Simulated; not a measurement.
Run report: MnCl2, single-point calculation

The run: single-point calculation of MnCl2 (R-3m, 3 atoms in the cell). Method and program: DFT PBE+U, scalar-relativistic, plane waves, PAW, Ueff = 3.9 eV on Mn d, spin-polarised.

The structure derives from an entry of the Crystallography Open Database. It belongs to a series of runs on one base structure; here: coarse mesh, to find the state of the open shells. Figures and captions count atoms from 1; the log counts them from 0 in places.

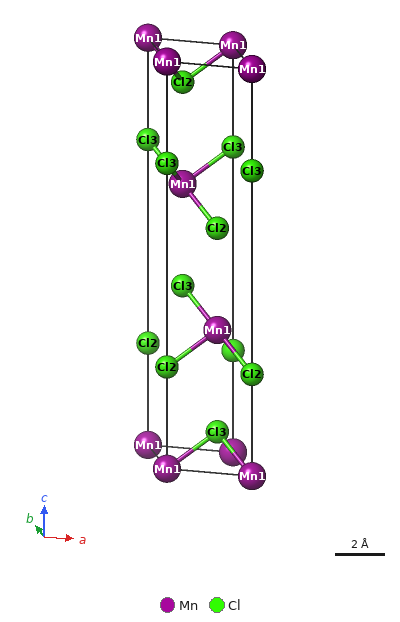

The structure as given in the input (ball-and-stick view of the cell 3 times as large as that of the calculation, set on its symmetry axes, seen slightly off an axis; atoms are numbered from 1 in the order of the input). An atom can appear more than once, as a periodic image.

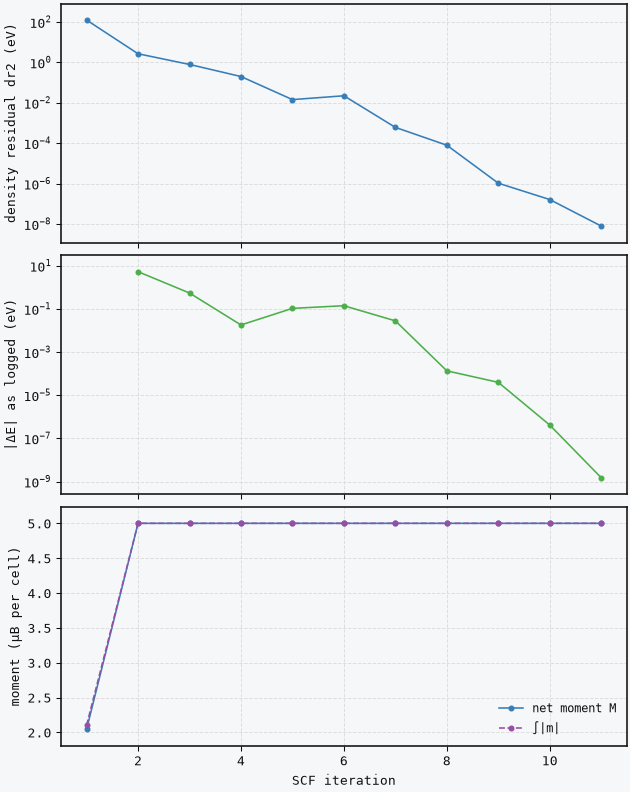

Convergence of the self-consistent field: density residual dr2, size of the energy change and magnetic moment against the SCF iteration. The residual falls almost steadily, with no more than small rises. The net moment goes from 2.0 to 5.0 μB per cell.

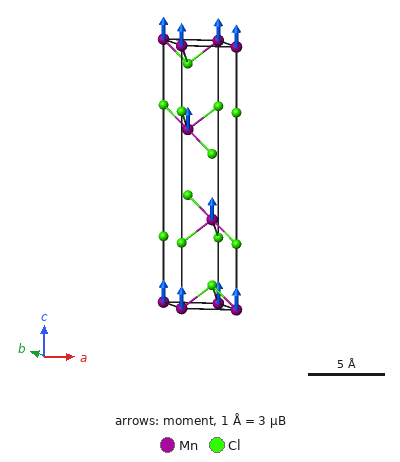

Magnetic moments of the sites as blue arrows (ball-and-stick view of the cell 3 times as large as that of the calculation, set on its symmetry axes, seen slightly off an axis); small moments hardly show. The run is collinear, so the axis drawn is arbitrary. Site moments: Mn1 (4.52 μB); Cl2, Cl3 (0.06 μB). They are counted near the atoms and needn't add up to the moment of the cell. Atoms are counted from 1 in the order of the input.

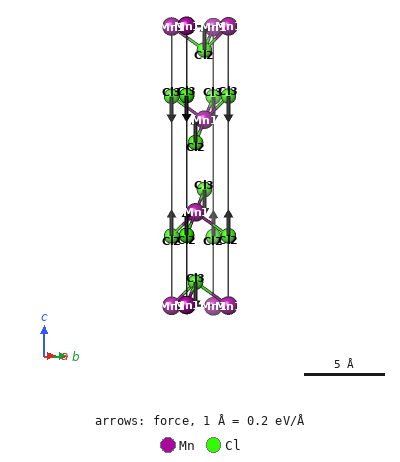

Forces on the atoms as black arrows (ball-and-stick view of the cell 3 times as large as that of the calculation, set on its symmetry axes, seen at an oblique angle; atoms are numbered from 1 in the order of the input). The largest act on Cl2, Cl3 (0.34 eV/Å). The geometry is not a stationary point of this energy.

These pictures come from the run below.

### The input
```yaml
crystal:
  lattice:
    - [1.8430003407, 1.0640567428, 5.8233308291]
    - [-1.8430003407, 1.0640567428, 5.8233308291]
    - [0.0, -2.1281134856, 5.8233308291]
  atoms:
    - { symbol: Mn, position: [0.0, 0.0, 0.0], spin: 5.0 }
    - { symbol: Cl, position: [0.25, 0.25, 0.25] }
    - { symbol: Cl, position: [0.75, 0.75, 0.75] }
basis:
  ecutwfc: 420
  ecutrho_ratio: 4
kpoints:
  mp_grid: { grid: [5, 5, 5] }
hamiltonian:
  xc: pbe
  hubbard: { sites: [{ species: Mn, l: d, u_eff: 3.9 }] }
scf:
  occupations: { method: gaussian, width: 0.05 }
output:
  forces: true
  stress: true
  eigenvalues: true
  populations: true
  hubbard: { sites: [{ species: Mn, l: d }] }
magnetization:
  spin_polarized: true
```

Launch command:
```bash
dft run input.yaml --threads 4 --pin off --max-ram 9216MiB --backend cpu --events-out ev --progress --plain --runs-dir out
```

### The program's output
```
basis.fft_grid_basis auto: the FFT boxes are laid along the combinations [[1, 0, -1], [0, 1, -1], [0, 0, 1]] of the cell's own vectors, 3.686, 3.686 and 6.200 Å long. The dense box has 25×25×45 points. Along the cell's own vectors, as sized, it would have 45×45×45, 3.24 times as many. Of the 12 symmetry operations that the crystal satisfies within crystal.symmetry.tolerance (time reversal apart; of a slab, those that keep its plane) the dense box along the cell's own vectors carries 12, and the one as laid loses 8 of those. basis.fft_grid_basis: typed keeps the cell's own vectors: state it where this run's energies or levels are differenced outside the engine with another run's, or held beside a run that keeps those vectors.
Mn: projections on atomic orbitals take those of the free atom [Ne] 3s2 3p6 3d5 4s2, of charge +0.00 (hamiltonian.pseudopotentials.projection_atoms); the dataset's partial waves leave at most 9.0e-7 of an orbital's norm unspanned inside its sphere
Cl: projections on atomic orbitals take those of the free atom [Ne] 3s2 3p5, of charge +0.00 (hamiltonian.pseudopotentials.projection_atoms); the dataset's partial waves leave at most 2.1e-7 of an orbital's norm unspanned inside its sphere
Engine: dft, x86_64-unknown-linux-gnu
Pseudopotentials: kind: paw
Pseudopotential: Mn, paw, valence charge 15, recommended cutoff 420 eV (normal), Mn.paw
Pseudopotential: Cl, paw, valence charge 7, recommended cutoff 420 eV (normal), Cl.paw
Functional definition: PBE
  parameter kappa = 0.804
  parameter beta = 0.06672455060314922
  exchange = pbe_x(kappa = kappa, mu = beta*pi^2/3)
  correlation = pbe_c(beta = beta)
Crystal: 3 atoms, lattice volume = 68.519 Å³
Basis set: ecut = 420 eV, 1333 PW (Γ), FFT grids on a1−a3, a2−a3, a3, exchange–correlation on 50×50×90 points (8 copies of the dense FFT grid, shifted against one another)
Bands: 21, of which v1, the nominal top of the filled ones, is band 15 counted from 1 (14 counted from 0)
Symmetry: 12 space group operations
Space group: R-3m (ITA 166), of the structure as read, at distance tolerance 4.1e-5 Å
Magnetic group: BNS 166.97 (UNI 1327), of the structure as read, at distance tolerance 4.1e-5 Å
k-points: 19 of 125
Non-local potential: Mn, projectors of the file, l = 0: 3, l = 1: 2, l = 2: 3, l = 3: 1
Non-local potential: Cl, projectors of the file, l = 0: 2, l = 1: 2, l = 2: 2
PAW form: soft (Blöchl's): semilocal exchange-correlation on the pseudo side does not see the compensation charge
PAW one-centre angular grid: Mn, 590 points (default); XC on 64 Gauss nodes
PAW one-centre angular grid: Cl, 110 points (default); XC on 64 Gauss nodes
Initial density: superposition of atomic densities (chi_scale 0.1, normalization cell, long waves kept (reshape's long-wave potential 0.22 eV rms))
Starting moments: Σ|m| = 5 μB on 1 of 3 sites
Initial wavefunctions: pseudopotential atomic-orbital guess
Functional: x = pbe(κ = 0.804, μ = 0.2195149727645171), c = pbe(β = 0.06672455060314922)
SCF iter   1: F=—  HF=-6066.081553 eV  |F-HF|=—  |Δ(HF+E_count)|=         —  Δρ=3.00e-1 (↑7.55e-2 ↓3.00e-1)  dr2=1.25e2  dr2_m=9.36e0  M=2.043 μB ∫|m|=2.101 μB  β_m=0.30  ethr=3.10e-3  ⟨swp⟩=6.0  Hψ=3668  notcnv=0
preconditioner: auto → Kerker (q_TF=auto, 2.364 Å⁻¹)  [metal: Δε(μ)=0.009 eV  Ē_g=10.632 eV  σ=0.050 eV  W_gap=0.11  n_scr=16 (ndim 8)  ℏωp=20.6 eV  f_vac=0.043  D(μ)=6.60/eV (n_scr^D=90)]
spin=Collinear: Kerker preconditioning applied to the charge; magnetization (m = ρ↑ − ρ↓) channel mixes plain (no charge-response kernel on spin).
SCF iter   2: F=—  HF=-6060.713568 eV  |F-HF|=—  |Δ(HF+E_count)|=    5.37e0  Δρ=5.57e-2 (↑3.74e-2 ↓5.57e-2)  dr2=2.68e0  dr2_m=4.50e-1  M=5.000 μB ∫|m|=5.000 μB  β_m=1.00  ethr=3.10e-3  ⟨swp⟩=4.0  Hψ=2346  notcnv=0  defer=59
preconditioner: auto → none  [insulator: Δε(μ)=2.955 eV  Ē_g=11.349 eV  σ=0.050 eV  W_gap=1.00  n_scr=16 (ndim 8)  ℏωp=20.6 eV  f_vac=0.026  D(μ)=0.00/eV (n_scr^D=0)  ε∞_Penn≈4.3]
SCF iter   3: F=—  HF=-6060.162746 eV  |F-HF|=—  |Δ(HF+E_count)|=   5.51e-1  Δρ=2.48e-2 (↑1.85e-2 ↓2.48e-2)  dr2=7.92e-1  dr2_m=1.40e-2  M=5.000 μB ∫|m|=5.000 μB  β_m=1.00  ethr=3.10e-3  ⟨swp⟩=3.6  Hψ=1826  notcnv=0  defer=52
SCF iter   4: F=—  HF=-6060.180910 eV  |F-HF|=—  |Δ(HF+E_count)|=   1.82e-2  Δρ=1.24e-2 (↑6.69e-3 ↓1.24e-2)  dr2=2.00e-1  dr2_m=9.44e-3  M=5.000 μB ∫|m|=5.000 μB  β_m=0.30  ethr=2.73e-3  ⟨swp⟩=2.2  Hψ=1414  notcnv=0  defer=57
Mixer restart at iter 4: flushing history
spin-set hold released at iteration 4 (site moments contracting): the magnetisation degrees of freedom join the quasi-Newton model from the next iteration; the mixer history was flushed
SCF iter   5: F=—  HF=-6060.288220 eV  |F-HF|=—  |Δ(HF+E_count)|=   1.07e-1  Δρ=6.48e-3 (↑5.06e-3 ↓6.48e-3)  dr2=1.44e-2  dr2_m=1.43e-2  M=5.000 μB ∫|m|=5.000 μB  β_m=0.44  ethr=6.91e-4  ⟨swp⟩=3.0  Hψ=1416  notcnv=0  defer=57
SCF iter   6: F=—  HF=-6060.430116 eV  |F-HF|=—  |Δ(HF+E_count)|=   1.42e-1  Δρ=4.43e-3 (↑1.72e-3 ↓4.43e-3)  dr2=2.23e-2  dr2_m=2.47e-3  M=5.000 μB ∫|m|=5.000 μB  β_m=0.48  ethr=4.97e-5  ⟨swp⟩=2.6  Hψ=1621  notcnv=0  defer=57
SCF iter   7: F=—  HF=-6060.458363 eV  |F-HF|=—  |Δ(HF+E_count)|=   2.82e-2  Δρ=8.29e-4 (↑4.44e-4 ↓8.29e-4)  dr2=6.08e-4  dr2_m=1.55e-4  M=5.000 μB ∫|m|=5.000 μB  β_m=0.54  ethr=4.97e-5  ⟨swp⟩=2.3  Hψ=1483  notcnv=0  defer=57
SCF iter   8: F=—  HF=-6060.458227 eV  |F-HF|=—  |Δ(HF+E_count)|=   1.36e-4  Δρ=2.79e-4 (↑2.79e-4 ↓2.76e-4)  dr2=7.96e-5  dr2_m=3.94e-5  M=5.000 μB ∫|m|=5.000 μB  β_m=0.59  ethr=2.10e-6  ⟨swp⟩=2.1  Hψ=1129  notcnv=0  defer=57
SCF iter   9: F=—  HF=-6060.458187 eV  |F-HF|=—  |Δ(HF+E_count)|=   3.98e-5  Δρ=4.05e-5 (↑2.82e-5 ↓4.05e-5)  dr2=1.05e-6  dr2_m=5.43e-7  M=5.000 μB ∫|m|=5.000 μB  β_m=0.64  ethr=2.75e-7  ⟨swp⟩=2.0  Hψ=1349  notcnv=0  defer=57
SCF iter  10: F=—  HF=-6060.458188 eV  |F-HF|=—  |Δ(HF+E_count)|=   4.17e-7  Δρ=2.39e-5 (↑2.39e-5 ↓1.21e-5)  dr2=1.63e-7  dr2_m=1.82e-7  M=5.000 μB ∫|m|=5.000 μB  β_m=0.66  ethr=3.63e-9  ⟨swp⟩=2.0  Hψ=1257  notcnv=0  defer=57
SCF iter  11: F=-6060.458188 eV  HF=-6060.458188 eV  |F-HF|=2.31e-9  |Δ(HF+E_count)|=   1.51e-9  Δρ=4.99e-6 (↑4.99e-6 ↓1.09e-6)  dr2=7.93e-9  dr2_m=5.17e-9  M=5.000 μB ∫|m|=5.000 μB  ethr=3.45e-10  ⟨swp⟩=7.5  Hψ=3917  notcnv=0
SCF 1 converged in 11 iterations: F = -6060.458188 eV  dr2 = 7.93e-9
  greatest PAW one-centre occupation: 1.004 electrons in one spin orbital (limit 2), on the Mn atom at site 0 (counted from 0), in its partial waves of l = 1
SCF converged after 11 iterations
Magnetization: 5.0000 μB (17.0000 up, 12.0000 down)
Absolute magnetization: 5.0003 μB (∫|ρ↑−ρ↓|, with the PAW one-centre terms)
Spin contamination: 0.0075 ħ² per cell (⟨S²⟩ above its minimum at these occupations)
Per-site moments (μB) at R_I (Å): [(4.518432929655545, 1.0636035440089124), (0.06282207860696935, 1.0636035440089129), (0.06282207860696924, 1.0636035440089124)]
Free energy (F): -6060.458188 eV
Harris-Foulkes:  -6060.458188 eV  (|F-HF|=2.31e-9)
Internal energy: -6060.458188 eV  (E = F + TS)
E sigma→0 (E₀):  -6060.458188 eV
Fermi energy:    6.006876 eV
--- Per-component energies (eV) ---
  E_band       = -419.529873
  E_kinetic    = 618.576523
  E_local      = -3509.926847  (includes V_loc(G=0)·N_el)
  E_nonlocal   = 311.472404
  E_hartree    = 1429.001542
  E_xc         = -323.977335
  E_vxc        = -384.189875  (∫ρ·V_xc dr)
  E_hubbard    = 0.448651  (on-site DFT+U / exact-exchange correction)
  E_vhub       = -9.295841  (the Hubbard potential's part of the band-sum identity)
  E_paw        = -2626.555023  (= ΣΔE_a)
  E_vpaw       = -304.165049  (= ΣTr[D̂ρ^β])
  E_aug_tail   = 0.000169  (compensation charges beyond the density's cutoff)
  E_ewald      = -1959.498272
  E_smearing   = -0.000000  (= −TS)
  E_closure    = 0.000000  (closes the sum)
  Σ components = -6060.458188   (vs F -6060.458188, Δ=0.00e0)
--- Forces (eV/Å), atoms counted from 1 ---
  atom   1  Mn    -0.00000000    -0.00000000    -0.00000000
  atom   2  Cl     0.00000000    -0.00000000     0.33611791
  atom   3  Cl     0.00000000     0.00000000    -0.33611791
  max |Σ_I F_I| component: 5.55e-17 eV/Å
--- Stress (GPa, compression-positive) ---
        1.527223       0.000000       0.000000
        0.000000       1.527223      -0.000000
       -0.000000      -0.000000       0.307583
  P = ⅓ Tr σ = 1.1207 GPa (11.207 kbar)
--- Band table (eV; the first three rows and the last of 38) ---
  k-point 0 ↑: bands = ["-76.6147", "-45.3561", "-45.3561", "-45.3559", "-10.4458", "-9.6655", "-0.9260", "-0.4931", "-0.4931", "0.4036", "0.4036", "1.3711", "3.0255", "3.0255", "3.2715", "3.9368", "3.9368", "8.0333", "10.0457", "13.1822", "13.1822"]
  k-point 1 ↑: bands = ["-76.6146", "-45.3582", "-45.3567", "-45.3557", "-10.2464", "-9.6570", "-0.6447", "-0.4005", "-0.3880", "0.1864", "0.3563", "1.2042", "2.2723", "2.7115", "2.8494", "3.6450", "3.7970", "9.2390", "11.1709", "12.1864", "13.7577"]
  k-point 2 ↑: bands = ["-76.6145", "-45.3614", "-45.3575", "-45.3553", "-9.8709", "-9.6600", "-0.6628", "-0.3520", "-0.3085", "0.3109", "0.5575", "1.0342", "1.2944", "2.0031", "2.3007", "3.4636", "3.7361", "9.8673", "11.1678", "12.9268", "13.5078"]
  k-point 18 ↓: bands = ["-71.5719", "-40.4114", "-40.4093", "-40.4023", "-9.9603", "-9.7247", "0.9491", "1.4200", "2.3408", "2.3785", "2.6843", "2.7377", "8.2682", "8.6896", "8.7579", "8.8153", "9.0072", "10.8273", "11.9828", "13.4039", "14.3718"]
Occupation matrices written to [file]
--- Löwdin populations: 3 sites ---
  site symbol       q [e]    m [muB]
     0     Mn     13.7576     4.7903
     1     Cl      7.5454     0.0910
     2     Cl      7.5454     0.0910
  spilling = 0.005227 (of n_electrons = 29.000000)
--- Occupation matrices: 1 shell (run DFT+U table (all-electron-ortho-atomic); ε = 1.86e-3) ---
  Mn0 d_3D: site group D3d (-3m)
  Mn0 d_3D up     Tr n = 4.9899  λ = 0.997 0.997 0.999 0.999 0.999  [5× z2 0.20 (T2g 0.60) Eg(0.80)]
  Mn0 d_3D dn     Tr n = 0.2373  λ = 0.018 0.019 0.019 0.090 0.090  [3× z2 0.33 (T2g 1.00) Eg(0.67) | 2× xz 0.31 (Eg 1.00) Eg(1.00)]
  Tr n, λ and their labels are of the run-group-symmetrised matrices; stabiliser: 12 of 24 elements of G0×{1,Θ} (closed), max defect 1.2e-15 at τ = 3.9e-4
```

### File populations.tsv
```
# site	symbol	l	j	q_up	q_dn
# orbitals = lowdin
# n_electrons = 29.000000
# spilling = 0.005227
# projection_atom_Mn: [Ne] 3s2 3p6 3d5 4s2
# projection_atom_Cl: [Ne] 3s2 3p5
0	Mn	0_3S	-	0.999903	0.999935
0	Mn	0_4S	-	0.284482	0.231731
0	Mn	1_3P	-	2.999835	2.999676
0	Mn	2_3D	-	4.989715	0.252316
1	Cl	0_3S	-	0.974446	0.965354
1	Cl	1_3P	-	2.843753	2.761859
2	Cl	0_3S	-	0.974446	0.965354
2	Cl	1_3P	-	2.843753	2.761859
```

### Key numbers

| quantity | value |
| --- | --- |
| outcome | converged |
| space group (tolerance 0.01 Å) | R-3m (166) |
| electrons treated | 29 |
| free energy | −6060.4582 eV |
| Fermi energy | 6.007 eV |
| gap on the k-point mesh | 3.93 eV |
| net moment of the cell | 5.00 μB |
| integrated absolute moment | 5.00 μB |
| pressure | 1.12 GPa |
| largest force (length of the vector) | 0.336 eV/Å |
| hardware | 4 threads of Intel Xeon (Sapphire Rapids), 32 GiB of memory available, shared host |
| wall time | 1.5 s (CPU time 4.6 s) |
| peak memory | 0.43 GiB |
